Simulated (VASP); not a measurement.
**Gap of SnS, level by level**

Aim: compute the gap of SnS from the cheapest level upwards and hold each value against experiment. The levels: LDA, PBEsol, PBE, TB-mBJ, AM05, HSE06, B3LYP, PBE + SOC and TB-mBJ + SOC. LASPH is on for some levels and off for others; the table marks which. The start is a cell from a database of measured crystal structures.

Method: LDA; plane waves and PAW (Sn_d, S), in the first sound run; inputs show where later runs differ, in VASP 6.6.1.

**Measured values to reproduce.**

“Linear dichroism of the optical properties of SnS and SnSe van der Waals crystals” (2024, arxiv:2409.17412) reports for SnS, orthorhombic (GeS-type, Pnma), by optical absorption (exfoliated Bridgman single crystal, 300 K): band gap (fundamental indirect gap at room temperature) 1.09 eV [room-temperature indirect absorption onset from Tauc extrapolation; 1.16 eV at 20 K].

### Step 1. The starting structure

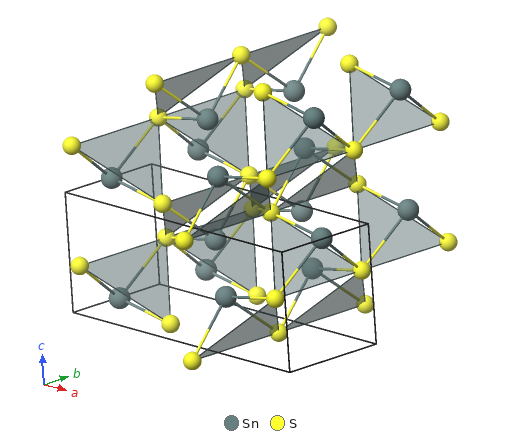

The starting structure, seen from a free direction (tin teal, sulfur yellow). 1×2×2 cells are drawn. Some periodic images of atoms are drawn too.

### Step 2. Bands with LDA, k 2×4×3

Levels along the symmetry lines show where the bands peak and cross; KPOINTS_OPT computes them in the converged potential. LDA, the lowest rung, knows the local density alone.

File INCAR:

```
SYSTEM = SnS
PREC = Accurate
ENCUT = 400
EDIFF = 1E-06
NELM = 100
ISMEAR = 0
SIGMA = 0.02
LREAL = .FALSE.
ALGO = Normal
GGA = CA
NBANDS = 61
LORBIT = 11
LWAVE = .FALSE.
LCHARG = .FALSE.
KPAR = 2
NCORE = 4
```

File POSCAR:

```
SnS
1.0
   11.2000000000      0.0000000000      0.0000000000
    0.0000000000      3.9870000000      0.0000000000
    0.0000000000      0.0000000000      4.3340000000
Sn S
4 4
Direct
    0.1194000000      0.2500000000      0.1198000000
    0.3806000000      0.7500000000      0.6198000000
    0.6194000000      0.2500000000      0.3802000000
    0.8806000000      0.7500000000      0.8802000000
    0.8508000000      0.2500000000      0.4793000000
    0.6492000000      0.7500000000      0.9793000000
    0.3508000000      0.2500000000      0.0207000000
    0.1492000000      0.7500000000      0.5207000000
```

File KPOINTS:

```
Automatic mesh
0
Gamma
2 4 3
0 0 0
```

File KPOINTS_OPT:

```
Line mode
12
Line-mode
Reciprocal
  0.00000000   0.00000000   0.00000000 GAMMA
  0.00000000   0.50000000   0.00000000 X

  0.00000000   0.50000000   0.00000000 X
  0.00000000   0.50000000   0.50000000 S

  0.00000000   0.50000000   0.50000000 S
  0.00000000   0.00000000   0.50000000 Y

  0.00000000   0.00000000   0.50000000 Y
  0.00000000   0.00000000   0.00000000 GAMMA

  0.00000000   0.00000000   0.00000000 GAMMA
  0.50000000   0.00000000   0.00000000 Z

  0.50000000   0.00000000   0.00000000 Z
  0.50000000   0.50000000   0.00000000 U

  0.50000000   0.50000000   0.00000000 U
  0.50000000   0.50000000   0.50000000 R

  0.50000000   0.50000000   0.50000000 R
  0.50000000   0.00000000   0.50000000 T

  0.50000000   0.00000000   0.50000000 T
  0.50000000   0.00000000   0.00000000 Z

  0.00000000   0.00000000   0.50000000 Y
  0.50000000   0.00000000   0.50000000 T

  0.50000000   0.50000000   0.00000000 U
  0.00000000   0.50000000   0.00000000 X

  0.00000000   0.50000000   0.50000000 S
  0.50000000   0.50000000   0.50000000 R
```

The projector-augmented-wave data sets are Sn_d and S (PBE family, release 64).

Run with:

```
mpirun -np 8 vasp_std
```

Numbers of over 12 decimals in the logs are rounded to 6 here.

Output:

```text
[banner, memory and clock lines left out]
running    8 mpi-ranks, on    1 nodes
 distrk:  each k-point on    4 cores,    2 groups
 distr:  one band on    4 cores,    1 groups

 POSCAR found type information on POSCAR SnS
 POSCAR found :  2 types and       8 ions
|                                                                             |
|               ----> ADVICE to this user running VASP <----                  |
|                                                                             |
|     You enforced a specific xc type in the INCAR file but a different       |
|     [... a line on the potential file left out ...]
|     I HOPE YOU KNOW WHAT YOU ARE DOING!                                     |
|                                                                             |

 LDA part: xc-table for (Slater(with rela. corr.)+CA(PZ))
 , standard interpolation
 POSCAR, INCAR and KPOINTS ok, starting setup
 FFT: planning ... GRIDC
 FFT: planning ... GRID_SOFT
 FFT: planning ... GRID
 WAVECAR not read
 entering main loop
       N       E                     dE             d eps       ncg     rms          rms(c)
DAV:   1     0.813938574904E+03    0.81394E+03   -0.30377E+04  1625   0.150E+03
DAV:   2     0.107397800450E+03   -0.70654E+03   -0.66331E+03  1480   0.470E+02
DAV:   3    -0.320164540759E+02   -0.13941E+03   -0.13367E+03  1665   0.168E+02
DAV:   4    -0.415736851422E+02   -0.95572E+01   -0.94435E+01  1752   0.469E+01
DAV:   5    -0.418753604277E+02   -0.30168E+00   -0.30137E+00  1744   0.895E+00    0.108E+01
DAV:   6    -0.407035729315E+02    0.11718E+01   -0.14442E+00  2026   0.740E+00    0.687E+00
DAV:   7    -0.406887226248E+02    0.14850E-01   -0.74999E-01  1947   0.293E+00    0.212E+00
DAV:   8    -0.406758960931E+02    0.12827E-01   -0.66168E-02  2017   0.145E+00    0.589E-01
DAV:   9    -0.406752297073E+02    0.66639E-03   -0.88281E-03  1715   0.481E-01    0.135E-01
DAV:  10    -0.406751539228E+02    0.75785E-04   -0.81759E-04  1937   0.174E-01    0.622E-02
DAV:  11    -0.406751837465E+02   -0.29824E-04   -0.18989E-04  1867   0.508E-02    0.323E-02
DAV:  12    -0.406751755848E+02    0.81617E-05   -0.37880E-05  1993   0.327E-02    0.802E-03
DAV:  13    -0.406751756757E+02   -0.90884E-07   -0.49085E-06  1488   0.135E-02
   1 F= -.40675176E+02 E0= -.40675176E+02  d E =-.190937E-25
 Start KPOINTS_OPT (optional k-point list driver)
k-point batch [1-12\144]
       N       E                     dE             ncg
DAV:   1     0.333561683893E+04   -0.74604E+04     1627
DAV:   2    -0.515325591805E+04   -0.84889E+04     1464
DAV:   3    -0.683121305146E+04   -0.16780E+04     1654
DAV:   4    -0.695122921797E+04   -0.12002E+03     1736
DAV:   5    -0.695493737974E+04   -0.37082E+01     1742
DAV:   6    -0.695510156263E+04   -0.16418E+00     2012
DAV:   7    -0.695510726282E+04   -0.57002E-02     2046
DAV:   8    -0.695510734409E+04   -0.81278E-04     2007
DAV:   9    -0.695510734576E+04   -0.16704E-05     1294
DAV:  10    -0.695510734597E+04   -0.20160E-06     1009
[...]
k-point batch [133-144\144]
       N       E                     dE             ncg
DAV:   1     0.295857949234E+04   -0.25317E+05     1633
DAV:   2    -0.553328119259E+04   -0.84919E+04     1488
DAV:   3    -0.713128870523E+04   -0.15980E+04     1741
DAV:   4    -0.723147068041E+04   -0.10018E+03     1744
DAV:   5    -0.723447247311E+04   -0.30018E+01     1768
DAV:   6    -0.723459998435E+04   -0.12751E+00     1911
DAV:   7    -0.723460601742E+04   -0.60331E-02     2096
DAV:   8    -0.723460606472E+04   -0.47296E-04     1941
DAV:   9    -0.723460606645E+04   -0.17361E-05     1240
DAV:  10    -0.723460606670E+04   -0.24564E-06      964
```

Wall time 70 s (8 MPI ranks of AMD EPYC 9R45, shared host); peak memory 1.3 GiB.

Lines that name or quote the potential files are left out of all logs, and their timing lines are given in words.

Parts of OUTCAR (step 2):

```text
ion  position               nearest neighbor table
   1  0.119  0.250  0.120-   7 2.63   8 2.67   8 2.67   4 3.49   4 3.49
   2  0.381  0.750  0.620-   8 2.63   7 2.67   7 2.67   3 3.49   3 3.49
   3  0.619  0.250  0.380-   5 2.63   6 2.67   6 2.67   2 3.49   2 3.49
   4  0.881  0.750  0.880-   6 2.63   5 2.67   5 2.67   1 3.49   1 3.49
   5  0.851  0.250  0.479-   3 2.63   4 2.67   4 2.67
   6  0.649  0.750  0.979-   4 2.63   3 2.67   3 2.67
   7  0.351  0.250  0.021-   1 2.63   2 2.67   2 2.67
   8  0.149  0.750  0.521-   2 2.63   1 2.67   1 2.67

  LATTYP: Found a simple orthorhombic cell.
 ALAT       =     3.9870000000
 B/A-ratio  =     1.0870328568
 C/A-ratio  =     2.8091296714

 Subroutine GETGRP returns: Found  8 space group operations
 (whereof  2 operations were pure point group operations)

The static configuration has the point symmetry S_2 .
 The point group associated with its full space group is D_2h.

 Found     12 irreducible k-points:

   k-points           NKPTS =     12   k-points in BZ     NKDIM =     12   number of bands    NBANDS=     61

   dimension x,y,z NGX =    80 NGY =   28 NGZ =   28
   dimension x,y,z NGXF=   160 NGYF=   56 NGZF=   56

   ENCUT  =  400.0 eV  29.40 Ry    5.42 a.u.  18.26  6.50  7.07*2*pi/ulx,y,z

   NELECT =      80.0000    total number of electrons

 k-points in reciprocal lattice and weights: Automatic mesh
   0.00000000  0.00000000  0.00000000       0.042
   0.50000000  0.00000000  0.00000000       0.042
   0.00000000  0.25000000  0.00000000       0.083
   0.50000000  0.25000000  0.00000000       0.083
   0.00000000  0.50000000  0.00000000       0.042
   0.50000000  0.50000000  0.00000000       0.042
   0.00000000  0.00000000  0.33333333       0.083
   0.50000000  0.00000000  0.33333333       0.083
   0.00000000  0.25000000  0.33333333       0.167
   0.50000000  0.25000000  0.33333333       0.167
   0.00000000  0.50000000  0.33333333       0.083
   0.50000000  0.50000000  0.33333333       0.083

 average (electrostatic) potential at core
       1-100.4347       2-100.4347       3-100.4347       4-100.4347       5 -85.2598
       6 -85.2598       7 -85.2598       8 -85.2598

 E-fermi :   5.9434

 k-point     1 :       0.0000    0.0000    0.0000
  band No.  band energies     occupation
    ...
     36       3.8264      2.00000
     37       4.0534      2.00000
     38       4.7258      2.00000
     39       5.1523      2.00000
     40       5.3972      2.00000
     41       6.7584      0.00000
     42       8.7753      0.00000
     43       8.8082      0.00000
     44       8.8699      0.00000
     45       9.2033      0.00000
    ...

 k-point     2 :       0.5000    0.0000    0.0000
  band No.  band energies     occupation
    ...
     36       3.6638      2.00000
     37       3.8322      2.00000
     38       3.8322      2.00000
     39       5.3162      2.00000
     40       5.3162      2.00000
     41       8.5020      0.00000
     42       8.5020      0.00000
     43       8.5434      0.00000
     44       8.5434      0.00000
     45       9.8988      0.00000
    ...

 k-point     3 :       0.0000    0.2500    0.0000
  band No.  band energies     occupation
    ...
     36       3.9294      2.00000
     37       4.2010      2.00000
     38       5.1149      2.00000
     39       5.1249      2.00000
     40       5.6572      2.00000
     41       7.0253      0.00000
     42       7.2415      0.00000
     43       8.3738      0.00000
     44       8.5385      0.00000
     45       8.6737      0.00000
    ...

  Total       -1.9184609     -3.0334964     -3.3538544      0.0000000      0.0000000      0.0000000
  in kB      -15.8821897    -25.1131329    -27.7652518      0.0000000      0.0000000      0.0000000
  external PRESSURE =     -22.9201915 kB  Pullay stress =       0.0000000 kB

  energy-cutoff  :      400.00
  volume of cell :      193.53
      direct lattice vectors                 reciprocal lattice vectors
    11.200000000  0.000000000  0.000000000     0.089285714  0.000000000  0.000000000
     0.000000000  3.987000000  0.000000000     0.000000000  0.250815149  0.000000000
     0.000000000  0.000000000  4.334000000     0.000000000  0.000000000  0.230733733

 POSITION                                       TOTAL-FORCE (eV/Angst)
 -----------------------------------------------------------------------------------
      1.33728      0.99675      0.51921         0.008691      0.000000      0.051813
      4.26272      2.99025      2.68621        -0.008691      0.000000      0.051813
      6.93728      0.99675      1.64779         0.008691     -0.000000     -0.051813
      9.86272      2.99025      3.81479        -0.008691     -0.000000     -0.051813
      9.52896      0.99675      2.07729         0.121154     -0.000000      0.045761
      7.27104      2.99025      4.24429        -0.121154     -0.000000      0.045761
      3.92896      0.99675      0.08971         0.121154     -0.000000     -0.045761
      1.67104      2.99025      2.25671        -0.121154     -0.000000     -0.045761
 -----------------------------------------------------------------------------------
    total drift:                                0.000000      0.000000      0.000000

  FREE ENERGIE OF THE ION-ELECTRON SYSTEM (eV)
  ---------------------------------------------------
  free  energy   TOTEN  =       -40.6751756757 eV

  energy  without entropy=      -40.6751756757  energy(sigma->0) =      -40.67517568

 total charge
# of ion       s       p       d       tot
------------------------------------------
    1        1.333   0.765  10.014  12.112
    2        1.333   0.765  10.014  12.112
    3        1.333   0.765  10.014  12.112
    4        1.333   0.765  10.014  12.112
    5        1.346   2.305   0.000   3.651
    6        1.346   2.305   0.000   3.651
    7        1.346   2.305   0.000   3.651
    8        1.346   2.305   0.000   3.651
--------------------------------------------------
tot         10.717  12.280  40.056  63.053

[... 3 further parts left out ...]
```

Spin-orbit coupling is off here; with elements this heavy it splits and shifts levels by tenths of an eV or more. The PAW data sets were made with PBE, though LDA sets exist; this is a small mismatch. At this level the cell is under a tension of 2.3 GPa, so at these settings it is away from equilibrium.

Numbers from this step:

```yaml
scf_cycles: 13
electrons: 80
bands: 61
irreducible_k_points: 12
symmetry_operations: 8
free_energy_toten: -40.68 eV
fermi_energy: 5.943 eV
pressure: -2.292 GPa
metallic: no
least_gap_on_mesh_and_path: 0.7203 eV
least_direct_gap_on_mesh_and_path: 0.8524 eV
valence_top_at_k: 0, 0, 0.4545
conduction_bottom_at_k: 0, 0.3182, 0
least_direct_gap_at_k: 0, 0.3182, 0
```

Electronic bands along the path, in eV, zero at the valence-band top; v1 is the highest filled band, c1 the lowest empty one:

| point | v4 | v3 | v2 | v1 | c1 | c2 | c3 | c4 |
| --- | --- | --- | --- | --- | --- | --- | --- | --- |
| Γ | -1.85 | -1.18 | -0.75 | -0.51 | 0.85 | 2.87 | 2.90 | 2.96 |
| X | -1.01 | -1.01 | -0.92 | -0.92 | 1.21 | 1.21 | 1.60 | 1.60 |
| S | -2.39 | -2.39 | -1.44 | -1.44 | 2.75 | 2.75 | 2.97 | 2.97 |
| Y | -0.97 | -0.97 | -0.12 | -0.12 | 1.42 | 1.42 | 1.93 | 1.93 |
| Γ | -1.85 | -1.18 | -0.75 | -0.51 | 0.85 | 2.87 | 2.90 | 2.96 |
| Z | -2.07 | -2.07 | -0.59 | -0.59 | 2.60 | 2.60 | 2.64 | 2.64 |
| U | -1.09 | -1.09 | -1.09 | -1.09 | 1.59 | 1.59 | 1.59 | 1.59 |
| R | -1.63 | -1.63 | -1.63 | -1.63 | 2.60 | 2.60 | 2.60 | 2.60 |
| T | -0.75 | -0.75 | -0.07 | -0.07 | 1.38 | 1.38 | 1.87 | 1.87 |
| Z | -2.07 | -2.07 | -0.59 | -0.59 | 2.60 | 2.60 | 2.64 | 2.64 |
| jump to Y | -0.97 | -0.97 | -0.12 | -0.12 | 1.42 | 1.42 | 1.93 | 1.93 |
| T | -0.75 | -0.75 | -0.07 | -0.07 | 1.38 | 1.38 | 1.87 | 1.87 |
| jump to U | -1.09 | -1.09 | -1.09 | -1.09 | 1.59 | 1.59 | 1.59 | 1.59 |
| X | -1.01 | -1.01 | -0.92 | -0.92 | 1.21 | 1.21 | 1.60 | 1.60 |
| jump to S | -2.39 | -2.39 | -1.44 | -1.44 | 2.75 | 2.75 | 2.97 | 2.97 |
| R | -1.63 | -1.63 | -1.63 | -1.63 | 2.60 | 2.60 | 2.60 | 2.60 |

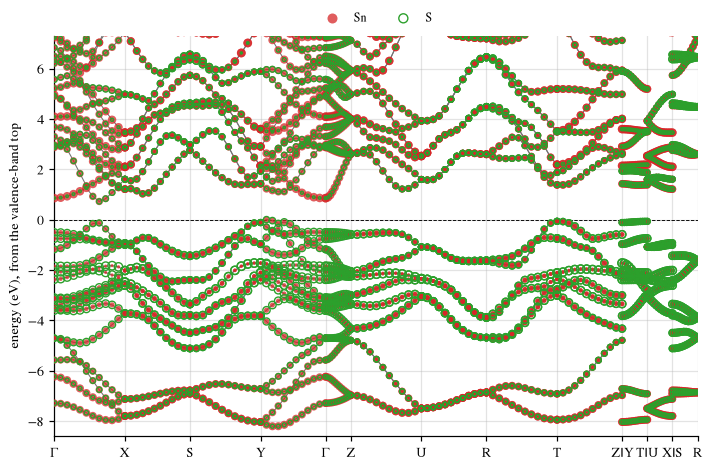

Electronic bands along the path; dots are coloured as in the legend, and their area grows with the weight.

Force by atom:

| atom | x (eV/Å) | y (eV/Å) | z (eV/Å) | size |
| --- | --- | --- | --- | --- |
| Sn1 | 0.009 | 0.000 | 0.052 | 0.053 |
| Sn2 | -0.009 | 0.000 | 0.052 | 0.053 |
| Sn3 | 0.009 | 0.000 | -0.052 | 0.053 |
| Sn4 | -0.009 | 0.000 | -0.052 | 0.053 |
| S5 | 0.121 | 0.000 | 0.046 | 0.130 |
| S6 | -0.121 | 0.000 | 0.046 | 0.130 |
| S7 | 0.121 | 0.000 | -0.046 | 0.130 |
| S8 | -0.121 | 0.000 | -0.046 | 0.130 |

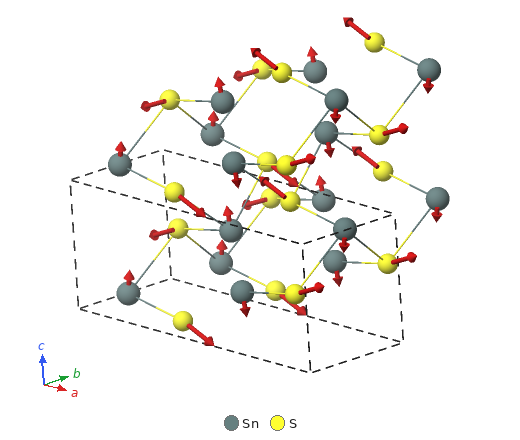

Force as arrows, the longest 0.130 eV/Å. 1×2×2 cells are drawn.

The gap is 0.72 eV, indirect.

(Continued in part 2 of 5.)

[Lines on the potential files, build, host, timing and source positions are cut from VASP's logs without a mark.]

[Logs are printed without paths, hosts, clocks, repeated set-up lines and the standing remarks that a program may print on its own settings, such as how far it seeks lower states.]

[Hosts, paths, dates, database ids (printed as entryN), source tags and the programs' standing remarks are cut or masked in the printed files.]

[A measured line is paired with the nearest computed mode of its activity, which favours agreement.]

[In band tables of VASP the shares of atoms and orbitals are scaled to a sum of 1 inside the atoms' spheres.]
